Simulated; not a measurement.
# LaPt seen along its three axes

LaPt in the orthorhombic space group Cmcm, a = 3.913 Å, b = 10.892 Å and c = 4.454 Å. The picture shows the structure after relaxing cell and atoms with LDA.

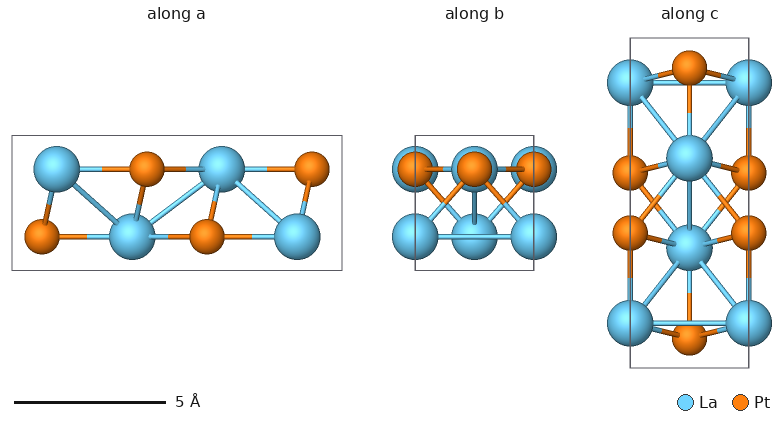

All three outlines are rectangles: b and c (10.89 by 4.45 Å) down a, a and c (3.91 by 4.45 Å) down b and a and b (3.91 by 10.89 Å) down c.

Atoms that lie behind one another merge in such a view: the 12 balls drawn show at 8 places down a, 6 places down b and 12 places down c.

Whether LaPt takes this structure at room conditions isn't tested here.

Cost of the run (cell relaxation, LDA, LaPt, 4 atoms, k-mesh 12×12×10, cutoff 420 eV): 1.8 min of wall time on 4 threads of Arm Neoverse V2, shared host.
